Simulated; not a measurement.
**Vibrations at H_i in SrAl2S4 (Cccm)**

Which modes are local to H_i in SrAl2S4 (Cccm), and how do they shift with mass?

Method: plane-wave PAW DFT, PBEsol; finite-displacement force constants among the atoms nearest to a defect, the others at rest.

## 1. The structure

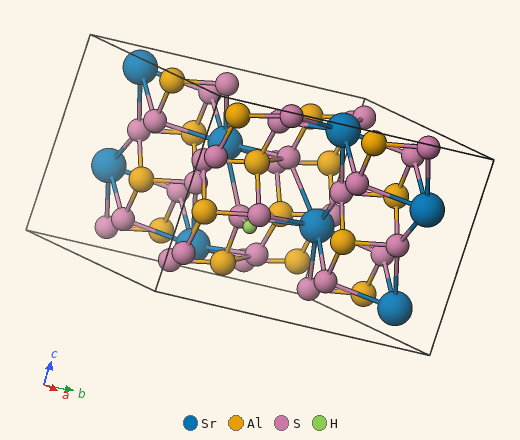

The cell as given, slightly off an axis (strontium blue, aluminium orange, sulfur pink, hydrogen green).

The cell holds 57 atoms: 8 Sr, 16 Al, 32 S and 1 H. Its edges and angles: a = 14.695 Å, b = 11.978 Å, c = 11.937 Å, α = 75.8°, β = 52.2°, γ = 52.0°. It derives from SrAl2S4 (space group Cccm). Nearest the centre at fractional (0.287, 0.713, 0.715): H57 at 1.43 Å, S26 at 1.46 Å, S30 at 1.98 Å, Al14 at 2.70 Å, Sr6 at 2.79 Å, Sr2 at 2.83 Å, Al10 at 2.88 Å, S48 at 3.12 Å. The cell carries charge +1.

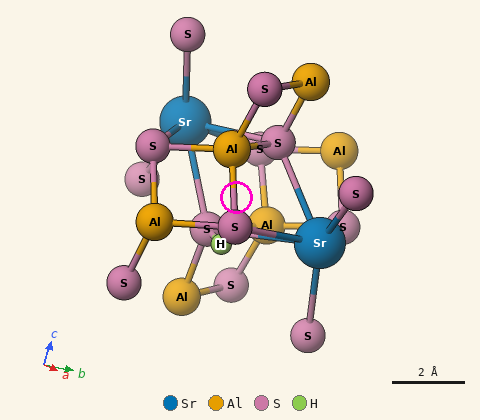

The atoms within 5 Å of the centre. A ring marks the centre wherever it is empty.

The cell's shortest repeat is 11.8 Å.

## 2. Vibrational modes, charge +1

Forces under small displacements give the force constants. A mode that lives on the defect needs only the atoms around it, at up to six displacements each.

The 14 atoms nearest to the defect's light atom are displaced in turn, the others stay at rest.

phon.qp1.n14/input.yaml

```yaml
crystal:
  lattice:
    - [0.0, 10.36681709, 10.41477452]
    - [5.91708563, 0.0, 10.41477452]
    - [5.91708563, 10.36681709, 0.0]
  atoms:
    - { symbol: Sr, position: [0.37145975779, 0.88003637146, 0.1273039807] }
    - { symbol: Sr, position: [0.3621804439, 0.90174292788, 0.6420979909] }
    - { symbol: Sr, position: [0.87407933714, 0.37485115093, 0.12739132143] }
    - { symbol: Sr, position: [0.87179136993, 0.37877594323, 0.62580346603] }
    - { symbol: Sr, position: [0.11970666212, 0.62643129778, 0.37636603201] }
    - { symbol: Sr, position: [0.11018787123, 0.62767837736, 0.89562199012] }
    - { symbol: Sr, position: [0.62438934357, 0.1251770446, 0.37623524245] }
    - { symbol: Sr, position: [0.62184333136, 0.12604650059, 0.87976235007] }
    - { symbol: Al, position: [0.11652421448, 0.88319647193, 0.11901066133] }
    - { symbol: Al, position: [0.10761465144, 0.89429995285, 0.6208740641] }
    - { symbol: Al, position: [0.61959272191, 0.3807825268, 0.11674547002] }
    - { symbol: Al, position: [0.61717151453, 0.37705043539, 0.6233511223] }
    - { symbol: Al, position: [0.38038779877, 0.61538428273, 0.36693321872] }
    - { symbol: Al, position: [0.37810898811, 0.6203561794, 0.88084352417] }
    - { symbol: Al, position: [0.87965414635, 0.11909385207, 0.38079865647] }
    - { symbol: Al, position: [0.87996134117, 0.12034247091, 0.88252136688] }
    - { symbol: Al, position: [0.36744671761, 0.13242859916, 0.37200424338] }
    - { symbol: Al, position: [0.36886082856, 0.13333343617, 0.87272636563] }
    - { symbol: Al, position: [0.86421894089, 0.63203402558, 0.37419883813] }
    - { symbol: Al, position: [0.86631429545, 0.63225017801, 0.87267754451] }
    - { symbol: Al, position: [0.12637634617, 0.369944045, 0.13734526866] }
    - { symbol: Al, position: [0.12616457435, 0.37578830131, 0.63329619045] }
    - { symbol: Al, position: [0.62543384285, 0.87033843173, 0.13745860019] }
    - { symbol: Al, position: [0.62944474705, 0.87279102618, 0.63454672516] }
    - { symbol: S, position: [0.321514379, 0.67936017268, 0.09051299794] }
    - { symbol: S, position: [0.31298580703, 0.65719022242, 0.5947876608] }
    - { symbol: S, position: [0.82168814618, 0.17814037831, 0.09288258829] }
    - { symbol: S, position: [0.82392855324, 0.17522746972, 0.59166781102] }
    - { symbol: S, position: [0.17270547514, 0.82546293365, 0.41123812217] }
    - { symbol: S, position: [0.17404859542, 0.82476334742, 0.90715938172] }
    - { symbol: S, position: [0.67286524908, 0.32414384035, 0.41191637235] }
    - { symbol: S, position: [0.67787949623, 0.32374306753, 0.90591925514] }
    - { symbol: S, position: [0.33832434491, 0.16115218128, 0.07911751548] }
    - { symbol: S, position: [0.33861998995, 0.1681956186, 0.5755470368] }
    - { symbol: S, position: [0.83548958234, 0.65875574534, 0.08006064652] }
    - { symbol: S, position: [0.83798916333, 0.65976052826, 0.57781218893] }
    - { symbol: S, position: [0.15629033351, 0.3424172573, 0.42903103714] }
    - { symbol: S, position: [0.15632285376, 0.34151528723, 0.93128489901] }
    - { symbol: S, position: [0.6545241072, 0.84492138087, 0.43186291674] }
    - { symbol: S, position: [0.65508903938, 0.84287121515, 0.93158117006] }
    - { symbol: S, position: [0.41341438296, 0.9182599779, 0.34192369297] }
    - { symbol: S, position: [0.41700816943, 0.91976523556, 0.83721821225] }
    - { symbol: S, position: [0.91277274003, 0.41896097892, 0.33720803859] }
    - { symbol: S, position: [0.91581607681, 0.41901685613, 0.83416292359] }
    - { symbol: S, position: [0.08030623129, 0.08385536321, 0.1681325317] }
    - { symbol: S, position: [0.08320609553, 0.08341413507, 0.66897620337] }
    - { symbol: S, position: [0.58075601888, 0.58384227461, 0.16761673059] }
    - { symbol: S, position: [0.57306677459, 0.58796667487, 0.66072443817] }
    - { symbol: S, position: [0.07783646924, 0.58357017179, 0.17364376177] }
    - { symbol: S, position: [0.07839820799, 0.58790474807, 0.67183049964] }
    - { symbol: S, position: [0.58154616069, 0.0812970774, 0.1701710082] }
    - { symbol: S, position: [0.58142725066, 0.08527892776, 0.67072299787] }
    - { symbol: S, position: [0.41624787458, 0.41545175144, 0.32501084673] }
    - { symbol: S, position: [0.41382577288, 0.41844386445, 0.83668866325] }
    - { symbol: S, position: [0.91615128043, 0.91813187404, 0.33197544265] }
    - { symbol: S, position: [0.91761765223, 0.91801544197, 0.83385735813] }
    - { symbol: H, position: [0.42233829138, 0.64539935049, 0.57298647409] }
  host:
    repeats: [1, 1, 1]
    atoms:
      - { symbol: Sr, position: [0.375, 0.875, 0.125] }
      - { symbol: Sr, position: [0.375, 0.875, 0.625] }
      # ... 54 more atoms of the perfect host
total_charge: 1
basis:
  ecutwfc: 420
  xc_grid: 2
hamiltonian:
  xc: pbesol
kpoints:
  mp_grid: { grid: [1, 1, 1] }
scf:
  occupations: { method: fermi_dirac, width: 0.01 }
  max_iter: 60
output: {}
checkpoint:
  read: "../qp1.relax_smeared.run"
  write: "../phon.qp1.n14.run"
  compress: false
  write_wavefunctions: false
  write_every: 100000
phonons:
  supercell: [1, 1, 1]
  displaced_sites: [1, 5, 9, 11, 12, 13, 25, 29, 30, 40, 46, 47, 53, 56]
```

On the command line:

```console
$ dft run input.yaml --threads 4 --pin off --max-ram 7536MiB --backend cpu --events-out ev --progress --plain --runs-dir out
```

Numbers of over 12 decimals in the logs are rounded to 6 here.

Output:

```text
[... repeated set-up lines and file paths are left out, and long positions are rounded to six places ...]
Engine: dft, x86_64-unknown-linux-gnu
Pseudopotentials: kind: paw
Pseudopotential: Sr, paw, valence charge 10, recommended cutoff 420 eV (normal), Sr.paw
Pseudopotential: Al, paw, valence charge 3, recommended cutoff 420 eV (normal), Al.paw
Pseudopotential: S, paw, valence charge 6, recommended cutoff 420 eV (normal), S.paw
Pseudopotential: H, paw, valence charge 1, recommended cutoff 420 eV (normal), H.paw
Functional definition: PBEsol
  exchange = pbesol_x
  correlation = pbesol_c
Crystal: 57 atoms, lattice volume = 1277.713 Å³
Basis set: ecut = 420 eV, 24919 PW (Γ), exchange–correlation on 200×162×160 points (8 copies of the dense FFT grid, shifted against one another)
Bands: 217, of which v1, the nominal top of the filled ones, is band 160 counted from 1 (159 counted from 0)
Symmetry: 1 space group operations
k-points: 1
Non-local potential: Sr, projectors of the file, l = 0: 3, l = 1: 2, l = 2: 2
Non-local potential: Al, projectors of the file, l = 0: 2, l = 1: 2, l = 2: 1
Non-local potential: S, projectors of the file, l = 0: 2, l = 1: 2, l = 2: 2
Non-local potential: H, projectors of the file, l = 0: 2, l = 1: 1
PAW form: soft (Blöchl's): semilocal exchange-correlation on the pseudo side does not see the compensation charge
PAW frozen core: Sr, regenerated for the run's functional, and the local potential with it (the file was generated under x = pbe(κ = 0.804, μ = 0.219515), c = pbe(β = 0.066725))
PAW frozen core: Al, regenerated for the run's functional, and the local potential with it (the file was generated under x = pbe(κ = 0.804, μ = 0.219515), c = pbe(β = 0.066725))
PAW frozen core: S, regenerated for the run's functional, and the local potential with it (the file was generated under x = pbe(κ = 0.804, μ = 0.219515), c = pbe(β = 0.066725))
PAW one-centre angular grid: Sr, 110 points (default); XC on 64 Gauss nodes
PAW one-centre angular grid: Al, 110 points (default); XC on 64 Gauss nodes
PAW one-centre angular grid: S, 110 points (default); XC on 64 Gauss nodes
PAW one-centre angular grid: H, 110 points (default); XC on 64 Gauss nodes
Initial density: read from a saved state, or passed on in memory by an earlier SCF of this step, an earlier step, the calling program or the single point that the run made first
Initial wavefunctions: those read from a saved state, or passed on in memory by an earlier step or the calling program
Functional: x = pbesol(κ = 0.804, μ = 0.123457), c = pbesol(β = 0.046)
iter 1 solved again at ethr=6.91e-12 eV; its pass at ethr=3.10e-3 eV (dr2=2.21e-8 eV) is discarded
SCF iter   1: F=—  HF=-64750.197691 eV  |F-HF|=—  |Δ(HF+E_count)|=         —  Δρ=9.72e-7  dr2=2.20e-8  ethr=6.91e-12  ⟨swp⟩=3.0  Hψ=607  notcnv=0
preconditioner: auto → Resta (q_TF=auto, 2.166 Å⁻¹)  ε∞=3.5  [insulator: Δε(μ)=3.423 eV  Ē_g=11.391 eV  σ=0.010 eV  W_gap=1.00  n_scr=192 (ndim 8)  ℏωp=18.1 eV  f_vac=0.036  D(μ)=0.00/eV (n_scr^D=0)  ε∞_Penn≈3.5]
SCF iter   2: F=—  HF=-64750.197691 eV  |F-HF|=—  |Δ(HF+E_count)|=   2.04e-9  Δρ=5.27e-7  dr2=5.53e-9  ethr=6.87e-12  ⟨swp⟩=2.0  Hψ=243  notcnv=0
SCF iter   3: F=—  HF=-64750.197691 eV  |F-HF|=—  |Δ(HF+E_count)|=   3.58e-9  Δρ=2.03e-7  dr2=1.01e-9  ethr=1.73e-12  ⟨swp⟩=2.0  Hψ=328  notcnv=0
SCF iter   4: F=-64750.197691 eV  HF=-64750.197691 eV  |F-HF|=3.64e-11  |Δ(HF+E_count)|=  9.39e-10  Δρ=3.40e-8  dr2=3.27e-11  ethr=1.00e-12  ⟨swp⟩=4.0  Hψ=981  notcnv=0
SCF 1 converged in 4 iterations: F = -64750.197691 eV  dr2 = 3.27e-11
[...]
SCF 2 converged in 8 iterations: F = -64750.197633 eV  dr2 = 1.12e-12
[...]
SCF 3 converged in 5 iterations: F = -64750.197645 eV  dr2 = 4.01e-12
[...]
SCF 4 converged in 8 iterations: F = -64750.197675 eV  dr2 = 1.19e-12
[...]
SCF 9 converged in 5 iterations: F = -64750.197683 eV  dr2 = 2.84e-12
[...]
SCF 10 converged in 7 iterations: F = -64750.197679 eV  dr2 = 6.01e-12
[...]
SCF 11 converged in 5 iterations: F = -64750.197674 eV  dr2 = 3.05e-12
[...]
SCF 12 converged in 7 iterations: F = -64750.197676 eV  dr2 = 5.40e-12
[...]
SCF 13 converged in 5 iterations: F = -64750.197670 eV  dr2 = 2.87e-12
[...]
SCF 14 converged in 7 iterations: F = -64750.197664 eV  dr2 = 3.46e-12
[...]
SCF 81 converged in 4 iterations: F = -64750.197660 eV  dr2 = 5.92e-12
[...]
SCF 82 converged in 8 iterations: F = -64750.197657 eV  dr2 = 1.07e-12
[...]
SCF 83 converged in 5 iterations: F = -64750.197648 eV  dr2 = 5.66e-12
[...]
SCF 84 converged in 7 iterations: F = -64750.197679 eV  dr2 = 3.45e-12
[...]
SCF 85 converged in 5 iterations: F = -64750.197678 eV  dr2 = 3.39e-12
SCF converged after 4 iterations
Free energy (F): -64750.197691 eV
Harris-Foulkes:  -64750.197691 eV  (|F-HF|=3.64e-11)
Internal energy: -64750.197691 eV  (E = F + TS)
E sigma→0 (E₀):  -64750.197691 eV
Fermi energy:    6.201421 eV
--- Per-component energies (eV) ---
  E_band       = -985.204828
  E_kinetic    = 5787.384721
  E_local      = -10274.732071  (includes V_loc(G=0)·N_el)
  E_nonlocal   = 2702.038960
  E_hartree    = 2968.161871
  E_xc         = -5101.983922
  E_vxc        = -4583.737117  (∫ρ·V_xc dr)
  E_paw        = -47127.543972  (= ΣΔE_a)
  E_vpaw       = -552.482001  (= ΣTr[D̂ρ^β])
  E_aug_tail   = -0.001102  (compensation charges beyond the density's cutoff)
  E_ewald      = -13706.885557
  E_core_change = 3.363381  (= ΣΔE_core)
  E_smearing   = -0.000000  (= −TS)
  E_closure    = 0.000000  (closes the sum)
  E_deformation_potential = 12.312432  (in the stress; not in F)
  Σ components = -64750.197691   (vs F -64750.197691, Δ=0.00e0)
--- Forces (eV/Å), atoms counted from 1 ---
  atom   1  Sr    -0.00088979     0.00140968    -0.00068254
  atom   2  Sr     0.00176071    -0.00119079     0.00137673
  [... 3 atoms left out ...]
  atom   6  Sr    -0.00030104     0.00098433     0.00120480
  [... 3 atoms left out ...]
  atom  10  Al    -0.00223390     0.00339231    -0.00177156
  [... 1 atom left out ...]
  atom  12  Al    -0.00031872     0.00001690     0.00180848
  [... 1 atom left out ...]
  atom  14  Al    -0.00051408    -0.00001226     0.00155041
  [... 11 atoms left out ...]
  atom  26  S      0.00225951    -0.00642919    -0.00172842
  [... 3 atoms left out ...]
  atom  30  S      0.00044573    -0.00090029    -0.00042306
  [... 17 atoms left out ...]
  atom  48  S      0.00093481    -0.00083735    -0.00204174
  [... 5 atoms left out ...]
  atom  54  S      0.00068587    -0.00024831    -0.00270408
  [... 2 atoms left out ...]
  atom  57  H     -0.00070470     0.00103633     0.00236884
  max |Σ_I F_I| component: 1.16e-6 eV/Å
--- Band table (eV) ---
  k-point 0: bands = ["-29.1504", "-29.0151", "-29.0068", "-28.9792", [... 209 left out ...] "10.6910", "10.7172", "10.7526", "10.7658"]
--- Phonons: 84 displaced members + reference (amplitude 0.0025 Å, Σ member SCF iterations 519) ---
  symmetry images taken by strict's conditions (phonons.symmetry_images: auto; settled by no image being taken that strict refuses)
  force constants formed among 14 of 57 sites (Sr 1, Sr 5, Al 9, Al 11, Al 12, Al 13, S 25, S 29, S 30, S 40, S 46, S 47, S 53, H 56); the other 43 at rest. The modes move the named sites alone.
  the frequencies, the zero-point energy and the sums are of the block with the acoustic sum rule laid on its rows. Row sums over every site: 5.1e-4 eV/Å² at the most
  transpose residual: 1.5e-4 eV/Å²
  largest component of a force at the reference: 6.4e-3 eV/Å on a named site, 3.5e-3 eV/Å on a site at rest
  frequencies among the named sites at Γ of the cell (cm⁻¹): 82.04 84.93 96.09 106.12 110.63 117.68 123.31 133.74 134.20 137.72 145.38 151.59 157.96 163.12 165.29 186.13 191.27 200.76 217.52 223.67 251.89 260.90 270.84 275.04 288.48 296.39 313.61 324.37 [...]
  unstable modes among the named sites: 0
  frequencies as built, with no sum rule (cm⁻¹): 82.04 84.93 96.09 106.12 110.63 117.67 123.31 133.74 134.19 137.72 145.37 151.59 157.96 163.12 165.29 186.13 191.27 200.76 217.52 223.67 251.89 260.90 270.84 275.04 288.48 296.39 313.61 324.37 348.39 361.45 [...]
  zero-point energy: 0.820450 eV/cell   skipped modes (ω ≤ 0): 0
  not written: the harmonic force-constant file, the file of eigenvectors (these modes' are written with the force constants), the density of states and the dispersion, which are of every site
```

Wall time 3.1 min (4 threads of AMD EPYC 9R45, shared host); peak memory 1.5 GiB.

Frequencies (cm⁻¹): 82, 85, 96, 106, 111, 118, 123, 134, 134, 138, 145, 152, 158, 163, 165, 186, 191, 201, 218, 224, 252, 261, 271, 275, 288, 296, 314, 324, 348, 361, 363, 389, 392, 405, 431, 439, 449, 461, 486, 507, 640, 2351.

The highest modes, neighbours within 0.3 cm⁻¹ together, with the atoms that hold the largest share of the mass-weighted motion:

| mode (cm⁻¹) | modes | mostly on | share |
| --- | --- | --- | --- |
| 2351 | 1 | H57 | 0.97 |
| 640 | 1 | H57 | 0.94 |
| 507 | 1 | H57 | 0.45 |
| 486 | 1 | 3 Al atoms | 0.68 |
| 461 | 1 | 3 Al atoms | 0.54 |
| 449 | 1 | 4 Al atoms | 0.46 |
| 439 | 1 | 2 Al atoms | 0.67 |
| 431 | 1 | Al10 | 0.71 |
| 405 | 1 | 4 Al atoms | 0.63 |
| 392 | 1 | 4 Al atoms | 0.58 |
| 389 | 1 | 3 Al atoms | 0.56 |
| 363 | 1 | 2 Al atoms | 0.77 |

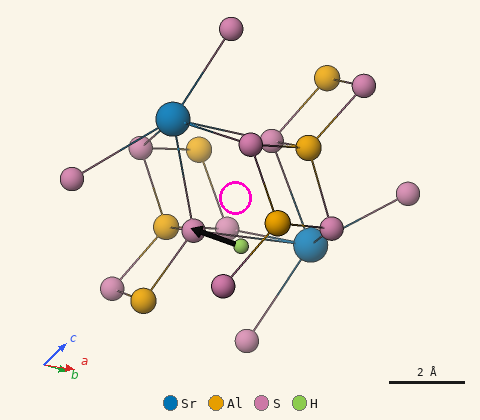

Displacements in the mode at 2351 cm⁻¹; arrows are exaggerated. A ring marks the centre wherever it is empty.

The same force constants with one atom's mass changed (harmonic; one of equivalent atoms and modes; a selection: the three modes with most weight on each atom were tried, and rows pass where the shift fits the atom's share). 0.113 u is the muon, whose zero-point motion makes the harmonic value poor.

| atom | mass (u) | new mass (u) | mode (cm⁻¹) | with the new mass (cm⁻¹) | old over new |
| --- | --- | --- | --- | --- | --- |
| H57 | 1.008 | 0.113 | 2352 | 6912 | 0.340 |
| H57 | 1.008 | 0.113 | 640 | 1870 | 0.342 |
| H57 | 1.008 | 2.014 | 2352 | 1690 | 1.392 |
| H57 | 1.008 | 2.014 | 640 | 464 | 1.380 |
| H57 | 1.008 | 3.016 | 2352 | 1402 | 1.677 |
| H57 | 1.008 | 3.016 | 640 | 386 | 1.658 |
| S48 | 32.060 | 33.968 | 314 | 311 | 1.007 |
| S26 | 32.060 | 33.968 | 261 | 258 | 1.010 |
| S26 | 32.060 | 33.968 | 165 | 163 | 1.015 |
| S26 | 32.060 | 33.968 | 152 | 150 | 1.013 |
| S48 | 32.060 | 33.968 | 134 | 133 | 1.008 |
| S48 | 32.060 | 33.968 | 106 | 105 | 1.011 |

## 3. Fewer atoms displaced

How many atoms must move for the mode to settle, and what does each cost?

The input phon.qp1.n1/input.yaml has the atoms of phon.qp1.n14/input.yaml; these sections differ:

```yaml
checkpoint:
  read: "../qp1.relax_smeared.run"
  write: "../phon.qp1.n1.run"
  compress: false
  write_wavefunctions: false
  write_every: 100000
phonons:
  supercell: [1, 1, 1]
  displaced_sites: [56]
```

Output:

```text
[...]
Crystal: 57 atoms, lattice volume = 1277.713 Å³
Basis set: ecut = 420 eV, 24919 PW (Γ), exchange–correlation on 200×162×160 points (8 copies of the dense FFT grid, shifted against one another)
Bands: 217, of which v1, the nominal top of the filled ones, is band 160 counted from 1 (159 counted from 0)
Symmetry: 1 space group operations
k-points: 1
[...]
--- Band table (eV) ---
[...]
force constants formed among 1 of 57 sites (H 56); the other 56 at rest. The modes move the named sites alone.
[...]
transpose residual: 3.7e-5 eV/Å²
[...]
frequencies among the named sites at Γ of the cell (cm⁻¹): 464.00 626.21 2313.98
  unstable modes among the named sites: 0
  frequencies as built, with no sum rule (cm⁻¹): 464.01 626.17 2313.98
  zero-point energy: 0.211033 eV/cell   skipped modes (ω ≤ 0): 0
[...]
[key lines of the parts left out:]
SCF converged after 4 iterations
Free energy (F): -64750.197691 eV
Fermi energy:    6.201421 eV
```

The job ended after 17 s (4 threads; peak memory 1.4 GiB).

The three highest modes against the number of displaced atoms:

| atoms | modes (cm⁻¹) | time |
| --- | --- | --- |
| 1 | 2314, 626, 464 | 17 s |
| 2 | 2351, 633, 471 | 30 s |
| 4 | 2351, 633, 472 | 57 s |
| 8 | 2351, 637, 489 | 1.8 min |
| 14 | 2351, 640, 507 | 3.1 min |

## 4. What came out

| Property | Result |
| --- | --- |
| atoms displaced | 14 |
| highest modes | 2351, 640, 507, 486 cm⁻¹ |
| highest mode lies on | H57, share 0.97 |

The highest mode among the displaced atoms lies at 2351 cm⁻¹, with a share of 0.97 on H57. More than 3 % above the host's highest zone-centre mode (512 cm⁻¹, from a linear-response run of the host's unit cell, which may be at another functional or a lower cutoff, so it is good to some per cent) lie 2351 cm⁻¹ (H57), 640 cm⁻¹ (H57). A mode above the host's spectrum can't spread into the crystal, and holding atoms can only lower the highest mode, so that one is local unless the host has higher modes off the zone centre. In the relaxed cell the nearest neighbours of H57 are S26 at 1.38 Å, S48 at 2.66 Å and Sr2 at 2.81 Å. Deuterium moves the 2352 cm⁻¹ mode to 1690 cm⁻¹, a ratio of 1.392 against √2 = 1.414 for a hydrogen on a fixed wall. These values are harmonic: anharmonicity lowers a free stretch of hydrogen by some per cent, and for hydrogen in a short hydrogen bond or a bridge it is much larger. The highest mode is within 1 % of its last value from 2 atoms on, at 30 s against 3.1 min. Limits: harmonic modes at zero temperature, the far atoms held, one cell of 57 atoms sampled at the zone centre, and PBEsol's own bond lengths, which move frequencies by a few per cent.

[Logs are printed without paths, hosts, clocks, repeated set-up lines and the standing remarks that a program may print on its own settings, such as how far it seeks lower states.]

[Hosts, paths, dates, database ids (printed as entryN), source tags and the programs' standing remarks are cut or masked in the printed files.]

[For some hosts the program warned that the k-mesh of the response run may be too coarse for force constants and the static dielectric constant; such warnings are not shown here.]
